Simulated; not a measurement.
# EuAl9Co2 (P6/mmm): the equilibrium volume, part 2 of 2

Aim: the volume at which the pressure of EuAl9Co2 (P6/mmm) vanishes.

DFT PBE, scalar-relativistic, plane waves, PAW. The steps go on from the part before.

**3. Full relaxation**

input.yaml reads:

```yaml
crystal:
  lattice:
    - [7.89113034, 0.0, 0.0]
    - [-3.94556517, 6.83391934, 0.0]
    - [0.0, 0.0, 3.91095051]
  atoms:
    - { symbol: Eu, position: [0.0, 0.0, 0.0], spin: 7.53 }
    - { symbol: Al, position: [0.5, 0.0, 0.0] }
    - { symbol: Al, position: [0.5, 0.5, 0.0] }
    - { symbol: Al, position: [0.0, 0.5, 0.0] }
    - { symbol: Al, position: [0.21273, 0.42546, 0.5] }
    - { symbol: Al, position: [0.78727, 0.21273, 0.5] }
    - { symbol: Al, position: [0.57454, 0.78727, 0.5] }
    - { symbol: Al, position: [0.78727, 0.57454, 0.5] }
    - { symbol: Al, position: [0.21273, 0.78727, 0.5] }
    - { symbol: Al, position: [0.42546, 0.21273, 0.5] }
    - { symbol: Co, position: [0.3333333333, 0.6666666667, 0.0] }
    - { symbol: Co, position: [0.6666666667, 0.3333333333, 0.0] }
basis:
  ecutwfc: 420
kpoints:
  mp_grid: { grid: [6, 6, 8] }
hamiltonian:
  xc: pbe
scf:
  occupations: { method: gaussian, width: 0.05 }
  lower_state_search: "off"
output:
  forces: true
  stress: true
  eigenvalues: true
  populations: true
  hubbard: { sites: [{ species: Eu, l: f }] }
  write_density: true
  write_potential: true
  elf: true
  volumetric_format: npy
magnetization:
  spin_polarized: true
relax:
  adjacent_minimum: "off"
  f_tol: 0.005
  max_steps: 80
  cell: { stress_tol: 0.05 }
```

Run with:

```console
dft run input.yaml --threads 8 --pin off --max-ram 14336MiB --backend cpu --events-out ev --progress --plain --runs-dir out
```

Output:

```text
Warning: RAYON_NUM_THREADS=8 ignored (pool sized by the plan → 8); use --threads N
Eu: projections on atomic orbitals take those of the free atom [Kr 4d10] 4f7 5s2 5p6 5d0 6s2, of charge +0.00 (hamiltonian.pseudopotentials.projection_atoms); the dataset's partial waves leave at most 1.0e-3 of an orbital's norm unspanned inside its sphere
Engine: dft, aarch64-unknown-linux-gnu
Pseudopotentials: kind: paw
Pseudopotential: Eu, paw, valence charge 17, recommended cutoff 420 eV (normal), Eu.paw
Pseudopotential: Al, paw, valence charge 3, recommended cutoff 420 eV (normal), Al.paw
Pseudopotential: Co, paw, valence charge 17, recommended cutoff 420 eV (normal), Co.paw
Functional definition: PBE
  parameter kappa = 0.804
  parameter beta = 0.06672455060314922
  exchange = pbe_x(kappa = kappa, mu = beta*pi^2/3)
  correlation = pbe_c(beta = beta)
Crystal: 12 atoms, lattice volume = 210.907 Å³
Basis set: ecut = 420 eV, 4147 PW (Γ), exchange–correlation on 108×108×54 points (8 copies of the dense FFT grid, shifted against one another)
Bands: 55, of which v1, the nominal top of the filled ones, is band 39 counted from 1 (38 counted from 0)
Symmetry: 24 space group operations
Space group: P6/mmm (ITA 191), of the structure as read, at distance tolerance 6.0e-5 Å
Magnetic group: BNS 191.233 (UNI 1463), of the structure as read, at distance tolerance 6.0e-5 Å
k-points: 35 of 288
Non-local potential: Eu, projectors of the file, l = 0: 3, l = 1: 2, l = 2: 2, l = 3: 3
Non-local potential: Al, projectors of the file, l = 0: 2, l = 1: 2, l = 2: 1
Non-local potential: Co, projectors of the file, l = 0: 3, l = 1: 2, l = 2: 3, l = 3: 1
PAW form: soft (Blöchl's): semilocal exchange-correlation on the pseudo side does not see the compensation charge
PAW one-centre angular grid: Eu, 590 points (default); XC on 64 Gauss nodes
PAW one-centre angular grid: Al, 110 points (default); XC on 64 Gauss nodes
PAW one-centre angular grid: Co, 590 points (default); XC on 64 Gauss nodes
Initial density: superposition of atomic densities (chi_scale 0.1, normalization cell)
Starting moments: Σ|m| = 7.53 μB on 1 of 12 sites
Initial wavefunctions: pseudopotential atomic-orbital guess
Functional: x = pbe(κ = 0.804, μ = 0.2195149727645171), c = pbe(β = 0.06672455060314922)
SCF iter   1: F=—  HF=-23866.311588 eV  |F-HF|=—  |Δ(HF+E_count)|=         —  Δρ=1.48e-1 (↑1.48e-1 ↓1.21e-1)  dr2=5.95e1  dr2_m=2.58e1  M=7.203 μB ∫|m|=7.380 μB  β_m=1.00  ethr=3.10e-3  ⟨swp⟩=7.7  Hψ=17244  notcnv=0  defer=3
preconditioner: auto → Kerker (q_TF=auto, 2.311 Å⁻¹)  [metal: Δε(μ)=0.005 eV  Ē_g=7.000 eV  σ=0.050 eV  W_gap=0.06  n_scr=44 (ndim 8)  ℏωp=19.3 eV  f_vac=0.000  D(μ)=3.78/eV (n_scr^D=14)]
spin=Collinear: Kerker preconditioning applied to the charge; magnetization (m = ρ↑ − ρ↓) channel mixes plain (no charge-response kernel on spin).
SCF iter   2: F=—  HF=-23857.139516 eV  |F-HF|=—  |Δ(HF+E_count)|=    9.17e0  Δρ=6.55e-2 (↑6.55e-2 ↓6.39e-2)  dr2=1.91e1  dr2_m=3.10e-1  M=6.940 μB ∫|m|=7.166 μB  β_m=1.00  ethr=3.10e-3  ⟨swp⟩=3.7  Hψ=9902  notcnv=0  defer=578
SCF iter   3: F=—  HF=-23858.578701 eV  |F-HF|=—  |Δ(HF+E_count)|=    1.44e0  Δρ=2.54e-2 (↑2.54e-2 ↓2.27e-2)  dr2=1.46e1  dr2_m=6.96e-2  M=6.728 μB ∫|m|=6.920 μB  β_m=0.30  ethr=3.10e-3  ⟨swp⟩=3.0  Hψ=8002  notcnv=0  defer=573
SCF iter   4: F=—  HF=-23859.276269 eV  |F-HF|=—  |Δ(HF+E_count)|=   6.98e-1  Δρ=2.99e-2 (↑2.99e-2 ↓2.06e-2)  dr2=3.23e0  dr2_m=1.71e-1  M=7.061 μB ∫|m|=7.243 μB  β_m=1.00  ethr=3.10e-3  ⟨swp⟩=3.4  Hψ=7719  notcnv=0  defer=563
SCF iter   5: F=—  HF=-23860.368811 eV  |F-HF|=—  |Δ(HF+E_count)|=    1.09e0  Δρ=2.00e-2 (↑2.00e-2 ↓1.68e-2)  dr2=2.97e0  dr2_m=4.48e-2  M=7.056 μB ∫|m|=7.208 μB  β_m=1.00  ethr=3.10e-3  ⟨swp⟩=3.6  Hψ=7471  notcnv=0  defer=563
SCF iter   6: F=—  HF=-23860.829553 eV  |F-HF|=—  |Δ(HF+E_count)|=   4.61e-1  Δρ=1.07e-2 (↑1.07e-2 ↓7.13e-3)  dr2=7.41e-1  dr2_m=3.28e-2  M=6.900 μB ∫|m|=7.055 μB  β_m=0.30  ethr=3.10e-3  ⟨swp⟩=3.0  Hψ=5384  notcnv=0  defer=559
SCF iter   7: F=—  HF=-23861.006625 eV  |F-HF|=—  |Δ(HF+E_count)|=   1.77e-1  Δρ=6.42e-3 (↑6.42e-3 ↓3.38e-3)  dr2=1.98e-1  dr2_m=9.95e-3  M=6.932 μB ∫|m|=7.097 μB  β_m=1.00  ethr=9.50e-4  ⟨swp⟩=2.3  Hψ=4949  notcnv=0  defer=536
SCF iter   8: F=—  HF=-23861.141332 eV  |F-HF|=—  |Δ(HF+E_count)|=   1.35e-1  Δρ=4.99e-3 (↑4.99e-3 ↓4.42e-3)  dr2=1.09e-1  dr2_m=1.37e-2  M=6.986 μB ∫|m|=7.179 μB  β_m=1.00  ethr=2.54e-4  ⟨swp⟩=2.5  Hψ=5283  notcnv=0  defer=536
SCF iter   9: F=—  HF=-23861.161126 eV  |F-HF|=—  |Δ(HF+E_count)|=   1.98e-2  Δρ=1.83e-3 (↑1.83e-3 ↓1.20e-3)  dr2=1.47e-2  dr2_m=7.64e-4  M=6.972 μB ∫|m|=7.163 μB  β_m=0.30  ethr=1.39e-4  ⟨swp⟩=2.5  Hψ=4469  notcnv=0  defer=536
SCF iter  10: F=—  HF=-23861.191176 eV  |F-HF|=—  |Δ(HF+E_count)|=   3.01e-2  Δρ=2.03e-3 (↑2.03e-3 ↓5.61e-4)  dr2=1.07e-2  dr2_m=1.91e-3  M=6.965 μB ∫|m|=7.154 μB  β_m=0.30  ethr=1.88e-5  ⟨swp⟩=2.2  Hψ=6595  notcnv=0  defer=536
Mixer restart at iter 10: flushing history
spin-set hold released at iteration 10 (site moments contracting): the magnetisation degrees of freedom join the quasi-Newton model from the next iteration; the mixer history was flushed
SCF iter  11: F=—  HF=-23861.206369 eV  |F-HF|=—  |Δ(HF+E_count)|=   1.52e-2  Δρ=1.65e-3 (↑1.65e-3 ↓4.92e-4)  dr2=7.00e-3  dr2_m=1.14e-3  M=6.989 μB ∫|m|=7.187 μB  β_m=0.57  ethr=1.37e-5  ⟨swp⟩=2.4  Hψ=5115  notcnv=0  defer=536
SCF iter  12: F=—  HF=-23861.220490 eV  |F-HF|=—  |Δ(HF+E_count)|=   1.41e-2  Δρ=3.47e-3 (↑3.47e-3 ↓5.43e-4)  dr2=2.90e-2  dr2_m=5.98e-3  M=6.957 μB ∫|m|=7.146 μB  β_m=0.49  ethr=8.97e-6  ⟨swp⟩=2.5  Hψ=6145  notcnv=0  defer=536
SCF iter  13: F=—  HF=-23861.222851 eV  |F-HF|=—  |Δ(HF+E_count)|=   2.36e-3  Δρ=1.95e-3 (↑1.95e-3 ↓1.94e-3)  dr2=2.59e-2  dr2_m=1.91e-5  M=6.983 μB ∫|m|=7.180 μB  β_m=0.32  ethr=8.97e-6  ⟨swp⟩=2.3  Hψ=6088  notcnv=0  defer=538
SCF iter  14: F=—  HF=-23861.221376 eV  |F-HF|=—  |Δ(HF+E_count)|=   1.47e-3  Δρ=3.49e-4 (↑3.21e-4 ↓3.49e-4)  dr2=8.41e-4  dr2_m=1.18e-5  M=6.982 μB ∫|m|=7.178 μB  β_m=0.57  ethr=8.97e-6  ⟨swp⟩=2.0  Hψ=4387  notcnv=0  defer=538
SCF iter  15: F=—  HF=-23861.221344 eV  |F-HF|=—  |Δ(HF+E_count)|=   3.13e-5  Δρ=2.08e-4 (↑2.08e-4 ↓4.87e-5)  dr2=7.21e-5  dr2_m=3.04e-5  M=6.979 μB ∫|m|=7.176 μB  β_m=0.76  ethr=1.08e-6  ⟨swp⟩=1.8  Hψ=4171  notcnv=0  defer=537
SCF iter  16: F=—  HF=-23861.221577 eV  |F-HF|=—  |Δ(HF+E_count)|=   2.32e-4  Δρ=1.68e-4 (↑1.68e-4 ↓8.55e-5)  dr2=1.08e-4  dr2_m=9.26e-6  M=6.980 μB ∫|m|=7.177 μB  β_m=0.88  ethr=9.24e-8  ⟨swp⟩=1.7  Hψ=4121  notcnv=0  defer=537
SCF iter  17: F=—  HF=-23861.221571 eV  |F-HF|=—  |Δ(HF+E_count)|=   6.21e-6  Δρ=2.81e-5 (↑2.81e-5 ↓3.26e-6)  dr2=2.41e-6  dr2_m=3.77e-7  M=6.980 μB ∫|m|=7.178 μB  β_m=0.71  ethr=9.24e-8  ⟨swp⟩=1.3  Hψ=3405  notcnv=0  defer=537
SCF iter  18: F=—  HF=-23861.221570 eV  |F-HF|=—  |Δ(HF+E_count)|=   2.81e-7  Δρ=6.14e-6 (↑6.14e-6 ↓3.74e-6)  dr2=2.24e-7  dr2_m=4.85e-9  M=6.981 μB ∫|m|=7.179 μB  β_m=0.85  ethr=3.09e-9  ⟨swp⟩=1.5  Hψ=3535  notcnv=0  defer=537
SCF iter  19: F=-23861.221570 eV  HF=-23861.221570 eV  |F-HF|=6.74e-8  |Δ(HF+E_count)|=   3.23e-9  Δρ=4.56e-6 (↑4.56e-6 ↓6.35e-7)  dr2=5.82e-8  dr2_m=9.56e-9  M=6.981 μB ∫|m|=7.179 μB  ethr=1.28e-10  ⟨swp⟩=18.8  Hψ=30510  notcnv=0
SCF 1 converged in 19 iterations: F = -23861.221570 eV  dr2 = 5.82e-8
relax step   1: F+E_penalty+E_count = -23861.22157021 eV  Δ(F+E_penalty+E_count) = +0.000e0 eV  max|allowed force component| = 4.007e-2 eV/Å  Δτ_max = 0.0000 Å  P = -0.905 GPa  Ω = 210.907 Å³  (19 SCF iters, dr2 threshold 1.00e-7 eV, accepted)
[... 19 lines left out ...]
relax step   2: F+E_penalty+E_count = -23861.22953997 eV  Δ(F+E_penalty+E_count) = -7.970e-3 eV  max|allowed force component| = 3.666e-2 eV/Å  Δτ_max = 0.0036 Å  P = -0.054 GPa  Ω = 208.787 Å³  energy of the carried Pulay correction = +1.039e-3 eV  (8 SCF iters, dr2 threshold 1.20e-6 eV, accepted)
[... 14 lines left out ...]
relax step   3: F+E_penalty+E_count = -23861.23003737 eV  Δ(F+E_penalty+E_count) = -4.974e-4 eV  max|allowed force component| = 4.273e-3 eV/Å  Δτ_max = 0.0037 Å  P = -0.007 GPa  Ω = 208.831 Å³  energy of the carried Pulay correction = +1.018e-3 eV  (9 SCF iters, dr2 threshold 8.40e-8 eV, accepted)
[... 14 lines left out ...]
relax step   4: F+E_penalty+E_count = -23861.22909490 eV  Δ(F+E_penalty+E_count) = +9.425e-4 eV  max|allowed force component| = 4.262e-3 eV/Å  Δτ_max = 0.0000 Å  P = -0.014 GPa  Ω = 208.831 Å³  stress off target by 1.84e-2 GPa  SCF on the basis re-selected at this cell (its energy is not comparable with the rows above)  (8 SCF iters)
basis re-selected at this cell: Δ(F+E_penalty+E_count) = +9.425e-4 eV, ΔP = -0.007 GPa vs the last step (what re-selecting the basis moved, of the pressure what is left beyond the Pulay correction that the steps carried, after the strain that the cell walked since its last selection, with what the two solves' SCF thresholds leave and, on support functions, any second-order correction that the steps lacked; it is no measure of the basis error at this ecutwfc). This SCF's stress stands 1.84e-2 GPa from its target on what of the cell is left free (relax.cell.stress_tol is 5.00e-2 GPa) and its largest allowed force component is 4.26e-3 eV/Å (relax.f_tol is 5.00e-3 eV/Å): within both
SCF converged after 8 iterations
Magnetization: 6.9847 μB (42.4924 up, 35.5076 down)
Absolute magnetization: 7.1793 μB (∫|ρ↑−ρ↓|, with the PAW one-centre terms)
Spin contamination: 0.0434 ħ² per cell (⟨S²⟩ above its minimum at these occupations)
Per-site moments (μB) at R_I (Å): [(6.8592198994535805, 1.4408598225136209), (-0.0005292193184457136, 0.9382056552349687), (-0.0005292193184449138, 0.9382056552349688), (-0.0005292193184453075, 0.9382056552349685), (-0.005559852920159285, 1.0500944418503113), (-0.005559852920159555, 1.0500944418503109), (-0.005559852920159399, 1.0500944418503115), (-0.005559852920159418, 1.0500944418503113), (-0.0055598529201599765, 1.050094441850311), (-0.0055598529201596495, 1.0500944418503113), (0.00954337905595411, 0.9382056552349685), (0.009543379055953975, 0.9382056552349687)]
Free energy (F): -23861.229095 eV
Harris-Foulkes:  -23861.229095 eV  (|F-HF|=7.28e-12)
Internal energy: -23861.227090 eV  (E = F + TS)
E sigma→0 (E₀):  -23861.228093 eV
Entropy (-TS):   -0.002005 eV (-0.167 meV/atom)
Fermi energy:    9.207183 eV
--- Per-component energies (eV) ---
  E_band       = -716.462006
  E_kinetic    = 1478.088121
  E_local      = -11909.333530  (includes V_loc(G=0)·N_el)
  E_nonlocal   = 1474.511454
  E_hartree    = 5179.975878
  E_xc         = -856.675545
  E_vxc        = -878.991065  (∫ρ·V_xc dr)
  E_paw        = -13628.961210  (= ΣΔE_a)
  E_vpaw       = -1240.688734  (= ΣTr[D̂ρ^β])
  E_aug_tail   = 0.000155  (compensation charges beyond the density's cutoff)
  E_ewald      = -5598.832414
  E_smearing   = -0.002005  (= −TS)
  E_closure    = 0.000000  (closes the sum)
  Σ components = -23861.229095   (vs F -23861.229095, Δ=0.00e0)
--- Forces (eV/Å), atoms counted from 1 ---
  atom   1  Eu     0.00000000     0.00000000     0.00000000
  atom   2  Al    -0.00000000     0.00000000    -0.00000000
  atom   3  Al     0.00000000     0.00000000    -0.00000000
  atom   4  Al     0.00000000     0.00000000     0.00000000
  atom   5  Al     0.00000000     0.00426209     0.00000000
  atom   6  Al    -0.00369107     0.00213104     0.00000000
  atom   7  Al    -0.00369107    -0.00213104    -0.00000000
  atom   8  Al    -0.00000000    -0.00426209    -0.00000000
  atom   9  Al     0.00369107    -0.00213104     0.00000000
  atom  10  Al     0.00369107     0.00213104     0.00000000
  atom  11  Co     0.00000000    -0.00000000    -0.00000000
  atom  12  Co     0.00000000     0.00000000     0.00000000
  max |Σ_I F_I| component: 5.20e-18 eV/Å
--- Stress (GPa, compression-positive) ---
       -0.011674       0.000000       0.000000
        0.000000      -0.011674       0.000000
        0.000000       0.000000      -0.018397
  P = ⅓ Tr σ = -0.0139 GPa (-0.139 kbar)
--- Band table (eV; the first three rows and the last of 70) ---
  k-point 0 ↑: bands = ["-85.5072", "-85.5071", "-48.8784", "-48.8784", "-48.8777", "-48.8777", "-48.6994", "-48.6994", "-32.2713", "-11.0787", "-11.0787", "-10.8927", "-1.0876", "1.4594", "1.5872", "1.5872", "3.1266", "3.1266", "4.8822", "6.3601", "6.5408", "6.5408", "6.7604", "6.7604", "6.8253", "6.9235", "6.9235", "7.2123", "7.2123", "7.7299", "7.8316", "8.5991", "8.5991", "8.8624", "8.8970", "8.8970", "8.9576", "9.0148", "9.0345", "9.0345", "9.5785", "9.5785", "9.8502", "10.1397", "10.4582", "11.0035", "11.0035", "11.0377", "11.0377", "11.5198", "11.5198", "12.3226", "12.5392", "12.5392", "12.7453"]
[... 3 lines left out ...]
--- Relaxed structure (3 steps of the walk, 3 accepted, 1 SCFs on fresh bases) ---
  F+E_penalty+E_count = -23861.22909490 eV   max|allowed force component| = 4.262e-3 eV/Å   (the final SCF, on the basis selected at the relaxed cell)
  cell:  # Å, volume = 208.8307 Å³
    - [7.878884183347469, 0.0, 0.0]
    - [-3.9394420916737345, 6.823313856254319, 0.0]
    - [0.0, 0.0, 3.884492102070934]
  atoms:
    - { symbol: Eu, position: [-2.3417833524982455e-20, 2.6441687866621984e-20, 0.0] }
    - { symbol: Al, position: [0.49999999999999994, 2.6441687866621975e-20, 0.0] }
    - { symbol: Al, position: [0.49999999999999994, 0.49999999999999994, 0.0] }
    - { symbol: Al, position: [0.0, 0.49999999999999994, 0.0] }
    - { symbol: Al, position: [0.21274263807600366, 0.4254852761520073, 0.5] }
    - { symbol: Al, position: [0.7872573619239961, 0.21274263807600366, 0.5] }
    - { symbol: Al, position: [0.5745147238479926, 0.7872573619239962, 0.5] }
    - { symbol: Al, position: [0.7872573619239962, 0.5745147238479926, 0.5] }
    - { symbol: Al, position: [0.2127426380760037, 0.7872573619239962, 0.5] }
    - { symbol: Al, position: [0.4254852761520073, 0.21274263807600366, 0.5] }
    - { symbol: Co, position: [0.33333333333333326, 0.6666666666666666, 0.0] }
    - { symbol: Co, position: [0.6666666666666666, 0.33333333333333326, 0.0] }
--- Löwdin populations: 12 sites ---
  site symbol       q [e]    m [muB]
     0     Eu     16.7344     7.0370
     1     Al      3.0029     0.0008
     2     Al      3.0029     0.0008
     3     Al      3.0029     0.0008
     4     Al      3.0650    -0.0127
     5     Al      3.0650    -0.0127
     6     Al      3.0650    -0.0127
     7     Al      3.0650    -0.0127
     8     Al      3.0650    -0.0127
     9     Al      3.0650    -0.0127
    10     Co     16.6723     0.0095
    11     Co     16.6723     0.0095
  spilling = 0.006695 (of n_electrons = 78.000000)
--- Occupation matrices: 1 shell (Löwdin-built; ε = 2.00e-2, provisional) ---
  Eu0 f_4F: site group D6h (6/mmm)
  Eu0 f_4F up     Tr n = 6.8711  λ = 0.974 0.974 0.980 0.984 0.984 0.984 0.992  [7× z3 0.14 E1u(0.29)]
  Eu0 f_4F dn     Tr n = 0.0262  λ = 0.002 0.003 0.003 0.004 0.004 0.005 0.005  [7× z3 0.14 E1u(0.29)]
  Tr n, λ and their labels are of the run-group-symmetrised matrices; stabiliser: 24 of 48 elements of G0×{1,Θ} (closed), max defect 3.3e-15 at τ = 4.2e-3
```

It took 56 s on 8 threads of Arm Neoverse V1, shared host; peak memory 1.3 GiB.

How the relaxation went:

| step | energy from step 1 (meV/atom) | largest force component (eV/Å) | pressure (GPa) | volume (Å³/atom) |
| --- | --- | --- | --- | --- |
| 1 | 0.0 | 0.040 | -0.90 | 17.576 |
| 2 | -0.7 | 0.037 | -0.05 | 17.399 |
| 3 | -0.7 | 0.004 | -0.01 | 17.403 |
| 4 | -0.6 | 0.004 | -0.01 | 17.403 |

Step 1 is the start. Step 4 repeats the geometry before it on a plane-wave basis chosen anew for the final cell, which shifts the energy by +0.1 meV/atom. The run keeps the 24 symmetry operations that it found, so it can't reach a distortion that breaks them.

Read off: volume 17.403 Å³/atom, pressure -0.01 GPa, a metal on this mesh, spin moments in the atoms' spheres Eu 6.86 μB.

**4. The cell, before and after**

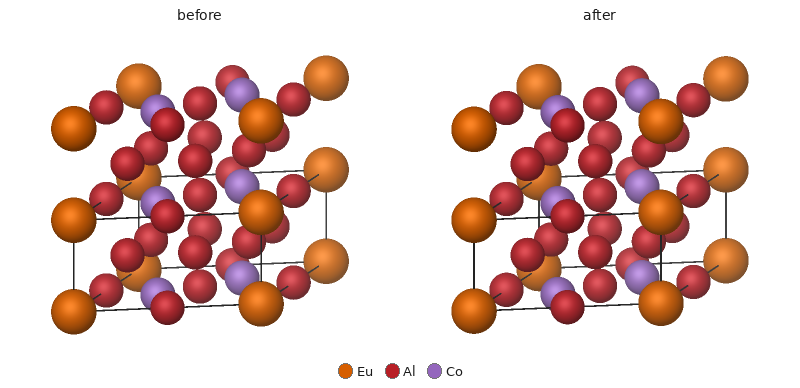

The structure before (left) and after (right), at one scale.

How the cell compares, before and after:

| cell as typed | before | after | change |
| --- | --- | --- | --- |
| a (Å) | 7.891 | 7.879 | -0.2 % |
| b (Å) | 7.891 | 7.879 | -0.2 % |
| c (Å) | 3.911 | 3.884 | -0.7 % |
| volume (Å³/atom) | 17.576 | 17.403 | -1.0 % |
| shortest distance (Å) | 2.278 | 2.274 | -0.2 % |
| space group | P6/mmm | P6/mmm | same |

**5. Summary of results**

What follows sums up all 2 parts. Changes of volume or cell count from the first structure of part 1.

| quantity | value |
| --- | --- |
| volume | 17.403 Å³/atom |
| pressure | -0.01 GPa |
| conventional cell | a = 7.879 Å, b = 7.879 Å, c = 3.884 Å, α = 90.00°, β = 90.00°, γ = 120.00° |
| gap on the mesh | none (metal) |
| spin moments in spheres | Eu 6.86 μB |

In words: From the first run shown, the volume went from 17.58 to 17.40 Å³/atom (-1.0 %) in 2 runs, where the pressure is zero within 0.01 GPa. No U acts on the 4f shell, so its levels can lie too near the Fermi level. Spin–orbit coupling is left out, though the cell holds Eu; it splits the 4f levels.
